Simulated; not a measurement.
MoHO₃F: single-point calculation

The run: single-point calculation of MoHO₃F. Method and program: RKS revPBE0/def2-TZVPD.

Some settings of this run were made unusual or wrong on purpose. The geometry was changed on purpose from one at this level: PBE0-D4/def2-TZVP. Figures and captions count atoms from 1; the log counts them from 0 in places.

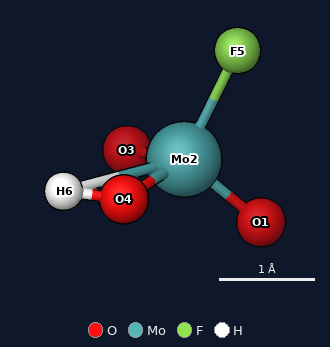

Figure 1. The structure as given in the input (ball-and-stick view, seen at a tilt; atoms are numbered from 1 in the order of the input). Sticks mark near contacts. Bond lengths as drawn: F–Mo 1.32 Å, H–Mo 1.63 Å, H–O 0.65 Å and Mo–O 1.01 to 1.16 Å.

## Input
```yaml
crystal:
  periodic: [false, false, false]
  atoms:
    - {symbol: O, position_ang: [0.564772, -0.856195, 0.759769]}
    - {symbol: Mo, position_ang: [0.193848, -0.217613, -0.027147]}
    - {symbol: O, position_ang: [-0.390084, -0.780025, -0.637308]}
    - {symbol: O, position_ang: [-0.445589, 0.653071, 0.391405]}
    - {symbol: F, position_ang: [1.259053, 0.240130, -0.655415]}
    - {symbol: H, position_ang: [-0.951860, 0.936992, 0.103381]}
basis:
  gaussian: {orbitals: def2-TZVPD}
hamiltonian: {xc: {name: revPBE0}}
output: {forces: true}
```

Run as:
```bash
dft run in.yaml --threads 4 --pin off --events-out ev --progress --plain --max-ram 10444MiB
```

## The program's output
```
Functional definition: revPBE0
  name "revPBE0"
  cite "Zhang & Yang, Phys. Rev. Lett. 80, 890 (1998) doi:10.1103/PhysRevLett.80.890"
  cite "Adamo & Barone, J. Chem. Phys. 110, 6158 (1999) doi:10.1063/1.478522"
  cite "Perdew, Burke & Ernzerhof, Phys. Rev. Lett. 77, 3865 (1996) doi:10.1103/PhysRevLett.77.3865"
  parameter a = 0.25
  parameter kappa = 1.245
  parameter beta = 0.06672455060314922
  exchange = (1 - a)*pbe_x(kappa = kappa, mu = beta*pi^2/3) + a*exact_x
  correlation = pbe_c(beta = beta)
1178 factors; their error is unknown
mean field evaluation 1: about -10572.8536 eV, gradient 1.4e2 eV
mean field evaluation 2: about -10368.2220 eV, gradient 3.0e2 eV
mean field evaluation 4: about -10597.2902 eV, gradient 1.8e1 eV
mean field evaluation 8: about -10598.1399 eV, gradient 8.4e-1 eV
mean field evaluation 16: about -10598.2468 eV, gradient 1.8e-2 eV
mean field -10598.24683020 eV, -389.4783872603 hartree, gradient 2.6e-5 eV, S^2 0.000000; 0 other end points of the search recorded, 0 dependent functions left out
the calculation of the forces begins
reference -10598.24686247 eV, -389.4783884462 hartree; 24, 24 occupied and 185, 185 virtual orbitals, 1178 factors
Total energy: -10598.24686247 eV, -389.4783884462 hartree
Atom 0 at     0.564772    -0.856195     0.759769 Å, force    60.559893  -112.095865   132.612637 eV/Å
Atom 1 at     0.193848    -0.217613    -0.027147 Å, force    96.464893   100.221663    -2.592735 eV/Å
Atom 2 at    -0.390084    -0.780025    -0.637308 Å, force  -141.930754  -136.995095  -141.503376 eV/Å
Atom 3 at    -0.445589     0.653071     0.391405 Å, force   -41.885603    88.956367    75.216964 eV/Å
Atom 4 at     1.259053     0.240130    -0.655415 Å, force    72.016787    32.808997   -41.234170 eV/Å
Atom 5 at    -0.951860     0.936992     0.103381 Å, force   -45.225216    27.103933   -22.499320 eV/Å
Dipole moment:    -0.452142    -0.201375     0.023793 e Å
```

## What the run reported

```csv
quantity,value
outcome,converged
total energy,−10598.2469 eV
SCF solution under orbital rotations,stable
largest force (length of the vector),242.766 eV/Å
dipole moment,2.38 D
hardware,"4 threads of Arm Neoverse N1, 15 GiB of memory available, shared host"
wall time,7 s (CPU time 25 s)
peak memory,0.54 GiB
```

## Diagnosis

A setting was made wrong on purpose: squeeze. The program still converged; that alone doesn't make its numbers results for the intended system.
